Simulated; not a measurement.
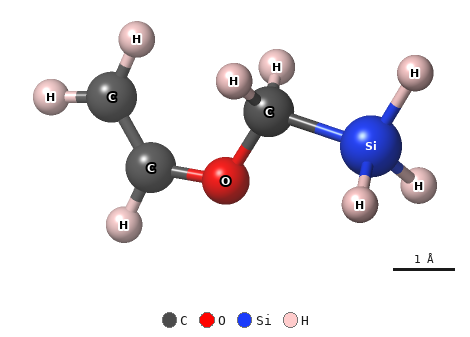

The input geometry (ball-and-stick view, seen at a tilt).

**Run report: C₃H₈OSi, molecular dynamics (part 1 of 2)**

The run: molecular dynamics of C₃H₈OSi. Method and program: RKS r2SCAN-rvv10/def2-SVP.

The geometry comes from this level: PBE0-D4/def2-TZVP.

## The input
```yaml
crystal:
  periodic: [false, false, false]
  atoms:
    - {symbol: C, position_ang: [-1.840162, 1.478095, 0.044917]}
    - {symbol: C, position_ang: [-1.740342, 0.188344, 0.348405]}
    - {symbol: O, position_ang: [-0.643983, -0.593086, 0.296039]}
    - {symbol: C, position_ang: [0.557737, 0.021603, -0.133209]}
    - {symbol: Si, position_ang: [1.931990, -1.273006, -0.114738]}
    - {symbol: H, position_ang: [-2.802510, 1.960415, 0.142619]}
    - {symbol: H, position_ang: [-1.007803, 2.077529, -0.296710]}
    - {symbol: H, position_ang: [-2.592831, -0.389611, 0.689148]}
    - {symbol: H, position_ang: [0.435724, 0.435317, -1.143605]}
    - {symbol: H, position_ang: [0.814676, 0.860870, 0.527547]}
    - {symbol: H, position_ang: [3.184483, -0.611118, -0.567895]}
    - {symbol: H, position_ang: [1.601237, -2.388220, -1.037192]}
    - {symbol: H, position_ang: [2.122284, -1.801833, 1.259373]}
basis:
  gaussian: {orbitals: def2-SVP}
hamiltonian: {xc: {name: r2SCAN}, dispersion: rvv10}
md: {timestep: 1 fs, n_steps: 30, ensemble: nvt_langevin, temperature: 700, initial_velocities: maxwell_boltzmann, friction: 0.01, seed: 482}
```

Run on 4 threads of Arm Neoverse V2, 23 GiB of memory available, shared host.

Launch command:
```bash
dft run in.yaml --threads 4 --pin off --events-out ev --progress --plain --max-ram 10444MiB
```

## The program's output
```
Functional definition: r2SCAN+rVV10
  name "r2SCAN+rVV10"
  cite "Furness, Kaplan, Ning, Perdew & Sun, J. Phys. Chem. Lett. 11, 8208 (2020) doi:10.1021/acs.jpclett.0c02405"
  cite "Furness, Kaplan, Ning, Perdew & Sun, J. Phys. Chem. Lett. 11, 9248 (2020) doi:10.1021/acs.jpclett.0c03077"
  cite "Vydrov & Van Voorhis, J. Chem. Phys. 133, 244103 (2010) doi:10.1063/1.3521275"
  cite "Sabatini, Gorni & de Gironcoli, Phys. Rev. B 87, 041108(R) (2013) doi:10.1103/PhysRevB.87.041108"
  cite "Ning et al., Phys. Rev. B 106, 075422 (2022) doi:10.1103/PhysRevB.106.075422"
  parent "r2scan"
  parameter k0 = 0.174
  parameter k1 = 0.065
  parameter a1 = 4.9479
  exchange = r2scan_x(k0 = k0, k1 = k1, a1 = a1)
  correlation = r2scan_c + rvv10(11.95, 0.0093)
1277 factors; their error is unknown
mean field evaluation 1: about -13146.1131 eV, gradient 5.0e1 eV
mean field evaluation 2: about -13143.2808 eV, gradient 5.9e1 eV
mean field evaluation 4: about -13152.5579 eV, gradient 5.6e0 eV
mean field evaluation 8: about -13152.5654 eV, gradient 2.6e-1 eV
mean field evaluation 16: about -13152.5655 eV, gradient 4.7e-5 eV
mean field -13152.56553225 eV, -483.3478681809 hartree, gradient 4.7e-5 eV, S^2 0.000000; 0 other end points of the search recorded, 0 dependent functions left out
the calculation of the forces begins
reference -13152.56554340 eV, -483.3478685908 hartree; 24, 24 occupied and 90, 90 virtual orbitals, 1277 factors
md step     0: t =     0.00 fs  T =   646.2 K  F+E_penalty+E_count = -13152.56553225 eV  E_kin = 1.085784 eV  (27 SCF iters)
these checks for a lower state are left out or cut short: starts, cluster_reference, orbital_swaps, neighbouring_geometries, increment
1277 factors; their error is unknown
mean field -13152.44836970 eV, -483.3435625369 hartree, gradient 1.2e-5 eV, S^2 0.000000; 0 other end points of the search recorded, 0 dependent functions left out
the calculation of the forces begins
reference -13152.44838085 eV, -483.3435629465 hartree; 24, 24 occupied and 90, 90 virtual orbitals, 1277 factors
md step     1: t =     1.00 fs  T =   558.5 K  F+E_penalty+E_count = -13152.44836970 eV  E_kin = 0.938426 eV  (31 SCF iters)
[... from here on the SCF iterations and repeated set-up lines of each step are left out, up to the last step ...]
md step     2: t =     2.00 fs  T =   445.8 K  F+E_penalty+E_count = -13152.26569522 eV  E_kin = 0.749041 eV  (31 SCF iters)
md step     3: t =     3.00 fs  T =   383.1 K  F+E_penalty+E_count = -13152.17765826 eV  E_kin = 0.643835 eV  (31 SCF iters)
md step     4: t =     4.00 fs  T =   346.7 K  F+E_penalty+E_count = -13152.18212267 eV  E_kin = 0.582608 eV  (31 SCF iters)
md step     5: t =     5.00 fs  T =   347.9 K  F+E_penalty+E_count = -13152.19240317 eV  E_kin = 0.584613 eV  (31 SCF iters)
md step     6: t =     6.00 fs  T =   340.9 K  F+E_penalty+E_count = -13152.18561013 eV  E_kin = 0.572797 eV  (31 SCF iters)
md step     7: t =     7.00 fs  T =   364.8 K  F+E_penalty+E_count = -13152.17227247 eV  E_kin = 0.613056 eV  (31 SCF iters)
md step     8: t =     8.00 fs  T =   360.7 K  F+E_penalty+E_count = -13152.16929772 eV  E_kin = 0.606153 eV  (31 SCF iters)
md step     9: t =     9.00 fs  T =   409.3 K  F+E_penalty+E_count = -13152.21031986 eV  E_kin = 0.687767 eV  (31 SCF iters)
md step    10: t =    10.00 fs  T =   439.1 K  F+E_penalty+E_count = -13152.24998747 eV  E_kin = 0.737806 eV  (31 SCF iters)
md step    11: t =    11.00 fs  T =   435.5 K  F+E_penalty+E_count = -13152.24850698 eV  E_kin = 0.731734 eV  (31 SCF iters)
md step    12: t =    12.00 fs  T =   403.1 K  F+E_penalty+E_count = -13152.22996218 eV  E_kin = 0.677285 eV  (31 SCF iters)
md step    13: t =    13.00 fs  T =   402.0 K  F+E_penalty+E_count = -13152.23822741 eV  E_kin = 0.675489 eV  (31 SCF iters)
md step    14: t =    14.00 fs  T =   435.1 K  F+E_penalty+E_count = -13152.28458272 eV  E_kin = 0.731107 eV  (31 SCF iters)
md step    15: t =    15.00 fs  T =   447.3 K  F+E_penalty+E_count = -13152.31265369 eV  E_kin = 0.751586 eV  (31 SCF iters)
md step    16: t =    16.00 fs  T =   418.1 K  F+E_penalty+E_count = -13152.26634869 eV  E_kin = 0.702635 eV  (31 SCF iters)
md step    17: t =    17.00 fs  T =   387.0 K  F+E_penalty+E_count = -13152.15124889 eV  E_kin = 0.650295 eV  (28 SCF iters)
md step    18: t =    18.00 fs  T =   335.8 K  F+E_penalty+E_count = -13152.03643429 eV  E_kin = 0.564329 eV  (32 SCF iters)
md step    19: t =    19.00 fs  T =   373.9 K  F+E_penalty+E_count = -13152.00768066 eV  E_kin = 0.628263 eV  (31 SCF iters)
md step    20: t =    20.00 fs  T =   475.9 K  F+E_penalty+E_count = -13152.07623763 eV  E_kin = 0.799613 eV  (31 SCF iters)
md step    21: t =    21.00 fs  T =   533.7 K  F+E_penalty+E_count = -13152.14313311 eV  E_kin = 0.896887 eV  (31 SCF iters)
md step    22: t =    22.00 fs  T =   541.9 K  F+E_penalty+E_count = -13152.13028408 eV  E_kin = 0.910611 eV  (31 SCF iters)
md step    23: t =    23.00 fs  T =   503.9 K  F+E_penalty+E_count = -13152.04937922 eV  E_kin = 0.846755 eV  (31 SCF iters)
md step    24: t =    24.00 fs  T =   464.6 K  F+E_penalty+E_count = -13151.95210242 eV  E_kin = 0.780735 eV  (31 SCF iters)
md step    25: t =    25.00 fs  T =   457.1 K  F+E_penalty+E_count = -13151.88840513 eV  E_kin = 0.768156 eV  (32 SCF iters)
md step    26: t =    26.00 fs  T =   430.7 K  F+E_penalty+E_count = -13151.86446054 eV  E_kin = 0.723771 eV  (31 SCF iters)
md step    27: t =    27.00 fs  T =   415.5 K  F+E_penalty+E_count = -13151.84624941 eV  E_kin = 0.698171 eV  (33 SCF iters)
md step    28: t =    28.00 fs  T =   470.6 K  F+E_penalty+E_count = -13151.83283075 eV  E_kin = 0.790810 eV  (32 SCF iters)
md step    29: t =    29.00 fs  T =   483.4 K  F+E_penalty+E_count = -13151.86559044 eV  E_kin = 0.812318 eV  (31 SCF iters)
these checks for a lower state are left out or cut short: starts, cluster_reference, orbital_swaps, neighbouring_geometries, increment
1277 factors; their error is unknown
mean field -13151.94724845 eV, -483.3251466706 hartree, gradient 1.7e-5 eV, S^2 0.000000; 0 other end points of the search recorded, 0 dependent functions left out
the calculation of the forces begins
reference -13151.94725990 eV, -483.3251470915 hartree; 24, 24 occupied and 90, 90 virtual orbitals, 1277 factors
1277 factors; their error is unknown
mean field evaluation 256: about -13151.9471 eV, gradient 2.5e-1 eV
mean field -13151.94724845 eV, -483.3251466706 hartree, gradient 1.9e-5 eV, S^2 0.000000; 1 other end points of the search recorded, 0 dependent functions left out
the calculation of the forces begins
reference -13151.94725990 eV, -483.3251470915 hartree; 24, 24 occupied and 90, 90 virtual orbitals, 1277 factors
md step    30: t =    30.00 fs  T =   519.3 K  F+E_penalty+E_count = -13151.94724845 eV  E_kin = 0.872546 eV  (29 SCF iters)
```

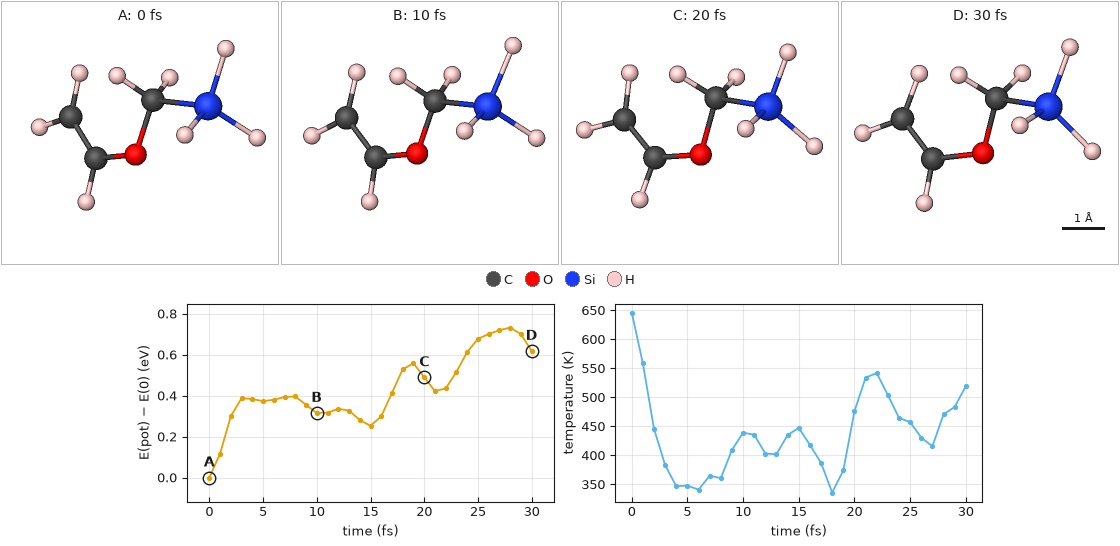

Frames of the molecular dynamics (ball-and-stick, seen at a tilt) above the curves, on which the letters mark them. The trajectory kept here has 31 frames over 30 fs. The temperature starts at 646 K, ranges from 336 to 646 K and averages 454 K over the second half. The potential energy ends 0.618 eV above its first value. After an unweighted best fit of the last frame on the first, the root-mean-square displacement is 0.25 Å, and O3 has moved furthest (0.45 Å).

```
Total energy: -13151.94725990 eV, -483.3251470915 hartree
Atom 0 at    -1.873078     1.650592    -0.056056 Å, force     1.460818    -1.708607     0.251156 eV/Å
Atom 1 at    -1.744820     0.312363     0.240074 Å, force     1.464581     0.247385    -0.749390 eV/Å
Atom 2 at    -0.677870    -0.568534    -0.047628 Å, force     0.232576     1.842737     0.424084 eV/Å
Atom 3 at     0.652715    -0.005523    -0.233726 Å, force     0.041259    -1.031489    -0.286499 eV/Å
Atom 4 at     2.009612    -1.365819     0.095491 Å, force    -0.070083     0.313537     0.336065 eV/Å
Atom 5 at    -2.804582     2.156411     0.301993 Å, force     0.953178    -0.059761    -0.489581 eV/Å
Atom 6 at    -0.938347     2.131772    -0.546753 Å, force    -1.927469    -0.294446     0.716469 eV/Å
Atom 7 at    -2.411357    -0.351955     0.777740 Å, force    -0.991023     0.334447     0.071085 eV/Å
Atom 8 at     0.843383     0.233523    -1.311500 Å, force    -0.367258     0.473059     0.438372 eV/Å
Atom 9 at     0.863933     0.865907     0.443084 Å, force    -0.313087    -0.304005    -0.528632 eV/Å
Atom 10 at     3.310841    -0.761391    -0.449548 Å, force    -0.565067    -0.435564     0.031692 eV/Å
Atom 11 at     1.640788    -2.740723    -0.410481 Å, force     0.129720     0.466909    -0.297994 eV/Å
Atom 12 at     2.234385    -1.602584     1.552942 Å, force    -0.048147     0.155799     0.083172 eV/Å
Dipole moment:     0.092376     0.160862     0.003677 e Å
```

## Trajectory as extended XYZ (Å, eV, eV/Å), 31 frames, from step=0 to step=30
```
13
Properties=species:S:1:pos:R:3:forces:R:3 step=0 time_fs=0.0 energy=-13152.56553 temperature=646.2
C    -1.8402    1.4781    0.0449   -0.0137   0.3987  -0.0979
C    -1.7403    0.1883    0.3484    0.1339  -0.4361   0.0799
O    -0.6440   -0.5931    0.2960    0.0089  -0.2131   0.0515
C     0.5577    0.0216   -0.1332    0.0302  -0.2469   0.0575
Si    1.9320   -1.2730   -0.1147    0.0272  -0.0320   0.0020
H    -2.8025    1.9604    0.1426   -0.3368   0.1750   0.0324
H    -1.0078    2.0775   -0.2967    0.2936   0.2247  -0.1240
H    -2.5928   -0.3896    0.6891   -0.2938  -0.2358   0.1266
H     0.4357    0.4353   -1.1436   -0.0248   0.1636  -0.3046
H     0.8147    0.8609    0.5275    0.0856   0.2854   0.1759
H     3.1845   -0.6111   -0.5679    0.1178   0.0555  -0.0409
H     1.6012   -2.3882   -1.0372   -0.0363  -0.0944  -0.0770
H     2.1223   -1.8018    1.2594    0.0082  -0.0446   0.1186
13
Properties=species:S:1:pos:R:3:forces:R:3 step=1 time_fs=1.0 energy=-13152.44837 temperature=558.5
C    -1.8425    1.4926    0.0470    0.2566  -1.5038   0.2750
C    -1.7421    0.1895    0.3415   -0.1121  -0.2935   0.1162
O    -0.6444   -0.5863    0.2870   -0.1451  -0.4355   0.0959
C     0.5524    0.0154   -0.1386    0.5091  -0.7855   1.0647
Si    1.9363   -1.2763   -0.1057   -0.5849  -0.5407   0.3817
H    -2.7920    1.9246    0.1729   -1.3776   0.8701   0.0798
H    -1.0248    2.0628   -0.3075    0.9271   0.8046  -0.3749
H    -2.5822   -0.4352    0.6778   -0.0380   0.2748  -0.0044
H     0.4472    0.4076   -1.1219   -0.1464   0.6785  -1.4679
H     0.8281    0.8383    0.5253    0.0716   0.5143   0.2758
H     3.1526   -0.6263   -0.5709    0.6628   0.3374  -0.1746
H     1.5984   -2.3810   -1.0548    0.0179  -0.0305   0.1087
H     2.1237   -1.8074    1.2992   -0.0410   0.1098  -0.3760
13
Properties=species:S:1:pos:R:3:forces:R:3 step=2 time_fs=2.0 energy=-13152.26570 temperature=445.8
C    -1.8456    1.5041    0.0489    0.0939  -2.6562   0.5679
C    -1.7412    0.1903    0.3343   -0.4751  -0.2955   0.2181
O    -0.6456   -0.5808    0.2789   -0.1824  -0.6566   0.0980
C     0.5468    0.0092   -0.1424    0.9135  -1.0813   1.6045
Si    1.9397   -1.2796   -0.0966   -1.1394  -0.9933   0.7189
H    -2.7979    1.8969    0.2045   -1.7144   1.1630   0.0835
H    -1.0382    2.0555   -0.3189    1.3175   1.1977  -0.5537
H    -2.5688   -0.4796    0.6689    0.1798   0.7969  -0.1297
H     0.4575    0.3869   -1.1155   -0.1894   0.9677  -2.0863
H     0.8373    0.8170    0.5273    0.0580   0.6966   0.3159
H     3.1254   -0.6422   -0.5760    1.1655   0.6103  -0.3150
H     1.5973   -2.3762   -1.0679    0.0554   0.0152   0.2712
H     2.1283   -1.8112    1.3379   -0.0829   0.2356  -0.7934
13
Properties=species:S:1:pos:R:3:forces:R:3 step=3 time_fs=3.0 energy=-13152.17766 temperature=383.1
C    -1.8491    1.5127    0.0507   -0.5304  -2.8836   0.7648
C    -1.7400    0.1912    0.3278   -0.6720  -0.2303   0.2637
O    -0.6478   -0.5769    0.2705   -0.1513  -0.8528   0.0718
C     0.5414    0.0021   -0.1441    1.2120  -0.9387   1.2554
Si    1.9419   -1.2831   -0.0871   -1.4903  -1.2891   0.9188
H    -2.8217    1.8801    0.2356   -1.1152   1.0250  -0.0539
H    -1.0477    2.0604   -0.3359    1.2605   1.2492  -0.5371
H    -2.5510   -0.5120    0.6597    0.1647   1.1104  -0.1569
H     0.4681    0.3800   -1.1274   -0.1462   0.8667  -1.7435
H     0.8441    0.7979    0.5324    0.0280   0.8062   0.3083
H     3.1078   -0.6577   -0.5860    1.4756   0.7907  -0.3944
H     1.5987   -2.3740   -1.0731    0.0672   0.0213   0.3762
H     2.1312   -1.8156    1.3693   -0.1026   0.3249  -1.0733
13
Properties=species:S:1:pos:R:3:forces:R:3 step=4 time_fs=4.0 energy=-13152.18212 temperature=346.7
C    -1.8534    1.5195    0.0532   -0.8844  -2.4612   0.7281
C    -1.7391    0.1925    0.3227   -0.6670  -0.0059   0.2229
O    -0.6495   -0.5731    0.2623   -0.1442  -1.0462   0.0317
C     0.5374   -0.0058   -0.1450    1.4311  -0.4617   0.3151
Si    1.9431   -1.2865   -0.0771   -1.5072  -1.3434   0.8842
H    -2.8527    1.8725    0.2655   -0.1984   0.7537  -0.2699
H    -1.0487    2.0783   -0.3572    0.6516   0.8768  -0.2352
H    -2.5323   -0.5281    0.6492   -0.0386   1.1704  -0.0884
H     0.4794    0.3856   -1.1530   -0.0799   0.4914  -0.7602
H     0.8454    0.7831    0.5377    0.0139   0.8651   0.2769
H     3.1042   -0.6693   -0.5993    1.4662   0.8055  -0.3512
H     1.6027   -2.3729   -1.0710    0.0565  -0.0098   0.4194
H     2.1319   -1.8198    1.3874   -0.0996   0.3653  -1.1733
13
Properties=species:S:1:pos:R:3:forces:R:3 step=5 time_fs=5.0 energy=-13152.19240 temperature=347.9
C    -1.8589    1.5243    0.0555   -0.9071  -1.7160   0.5212
C    -1.7385    0.1952    0.3186   -0.5880   0.1834   0.1546
O    -0.6514   -0.5699    0.2544   -0.1052  -1.1695  -0.0215
C     0.5358   -0.0130   -0.1461    1.5884   0.1092  -0.5114
Si    1.9439   -1.2904   -0.0668   -1.1784  -1.1337   0.6045
H    -2.8827    1.8724    0.2931    0.6316   0.4904  -0.4891
H    -1.0449    2.1037   -0.3805   -0.1635   0.3042   0.2112
H    -2.5168   -0.5337    0.6374   -0.2882   1.1058   0.0193
H     0.4901    0.3955   -1.1820   -0.0376   0.0947   0.2011
H     0.8442    0.7769    0.5416   -0.0201   0.8059   0.1749
H     3.1151   -0.6751   -0.6176    1.1132   0.6365  -0.1670
H     1.6052   -2.3743   -1.0608    0.0388  -0.0635   0.4162
H     2.1347   -1.8189    1.3936   -0.0840   0.3526  -1.1141
13
Properties=species:S:1:pos:R:3:forces:R:3 step=6 time_fs=6.0 energy=-13152.18561 temperature=340.9
C    -1.8656    1.5272    0.0564   -0.6972  -1.0095   0.2645
C    -1.7392    0.1989    0.3148   -0.3578   0.3795   0.0306
O    -0.6546   -0.5685    0.2462   -0.0085  -1.1902  -0.0726
C     0.5368   -0.0194   -0.1478    1.6311   0.6153  -0.9312
Si    1.9446   -1.2952   -0.0559   -0.6446  -0.7458   0.1051
H    -2.9038    1.8734    0.3129    1.0907   0.3372  -0.6307
H    -1.0435    2.1302   -0.4018   -0.8172  -0.2098   0.6060
H    -2.5072   -0.5262    0.6233   -0.6054   0.8714   0.1753
H     0.4994    0.4051   -1.2042   -0.0168  -0.1967   0.8228
H     0.8432    0.7790    0.5431   -0.0852   0.6292   0.0236
H     3.1378   -0.6758   -0.6411    0.5368   0.3481   0.1233
H     1.6052   -2.3782   -1.0464    0.0260  -0.1147   0.4020
H     2.1379   -1.8111    1.3914   -0.0518   0.2859  -0.9187
13
Properties=species:S:1:pos:R:3:forces:R:3 step=7 time_fs=7.0 energy=-13152.17227 temperature=364.8
C    -1.8726    1.5295    0.0560   -0.4533  -0.4776   0.0536
C    -1.7406    0.2031    0.3103   -0.0176   0.6654  -0.1391
O    -0.6589   -0.5677    0.2372    0.1206  -1.1621  -0.1285
C     0.5397   -0.0238   -0.1503    1.5872   1.0989  -0.9342
Si    1.9450   -1.3002   -0.0447   -0.1060  -0.2652  -0.5172
H    -2.9159    1.8767    0.3234    1.2724   0.2515  -0.6930
H    -1.0472    2.1534   -0.4165   -1.1957  -0.5563   0.8581
H    -2.5037   -0.5070    0.6079   -0.9828   0.4782   0.3652
H     0.5094    0.4150   -1.2161   -0.0178  -0.3824   1.1195
H     0.8379    0.7907    0.5454   -0.1612   0.3088  -0.2032
H     3.1658   -0.6727   -0.6657   -0.0550   0.0492   0.4287
H     1.6042   -2.3827   -1.0292    0.0112  -0.1717   0.3723
H     2.1411   -1.7962    1.3823   -0.0019   0.1633  -0.5822
13
Properties=species:S:1:pos:R:3:forces:R:3 step=8 time_fs=8.0 energy=-13152.16930 temperature=360.7
C    -1.8793    1.5320    0.0542   -0.3026  -0.1407  -0.0425
C    -1.7406    0.2080    0.3050    0.2003   0.9147  -0.2688
O    -0.6636   -0.5674    0.2275    0.2447  -1.1214  -0.1835
C     0.5427   -0.0270   -0.1539    1.5361   1.4863  -0.5951
Si    1.9453   -1.3046   -0.0338    0.2683   0.1908  -1.1953
H    -2.9209    1.8830    0.3307    1.2999   0.1862  -0.7092
H    -1.0593    2.1722   -0.4220   -1.2799  -0.6988   0.9339
H    -2.5082   -0.4804    0.5955   -1.2550   0.0983   0.5166
H     0.5227    0.4213   -1.2148   -0.0561  -0.4461   1.0643
H     0.8287    0.8096    0.5450   -0.2209  -0.0741  -0.4234
H     3.1909   -0.6692   -0.6845   -0.4986  -0.1748   0.6546
H     1.6016   -2.3891   -1.0095    0.0010  -0.2137   0.3369
H     2.1472   -1.7786    1.3660    0.0627  -0.0066  -0.0886
13
Properties=species:S:1:pos:R:3:forces:R:3 step=9 time_fs=9.0 energy=-13152.21032 temperature=409.3
C    -1.8865    1.5353    0.0524   -0.0207  -0.1079  -0.0794
C    -1.7385    0.2141    0.2994    0.0601   0.9208  -0.2641
O    -0.6681   -0.5681    0.2175    0.2753  -1.0635  -0.2250
C     0.5461   -0.0291   -0.1584    1.4418   1.5877  -0.0776
Si    1.9457   -1.3080   -0.0235    0.4856   0.5665  -1.9040
H    -2.9121    1.8906    0.3360    0.9781   0.2143  -0.6309
H    -1.0806    2.1821   -0.4184   -1.0713  -0.5965   0.8290
H    -2.5274   -0.4471    0.5881   -1.1618  -0.0889   0.5470
H     0.5380    0.4236   -1.1997   -0.1188  -0.3795   0.6386
H     0.8158    0.8262    0.5358   -0.2070  -0.3019  -0.4609
H     3.2136   -0.6672   -0.6937   -0.8092  -0.3293   0.7994
H     1.5978   -2.3982   -0.9881    0.0012  -0.2225   0.3045
H     2.1509   -1.7637    1.3460    0.1466  -0.1992   0.5233
```

The run behind this (13 atoms in its input) took 1.8 min of wall time on 4 threads of Arm Neoverse V2. The machine was shared with other jobs. The program was a development build.
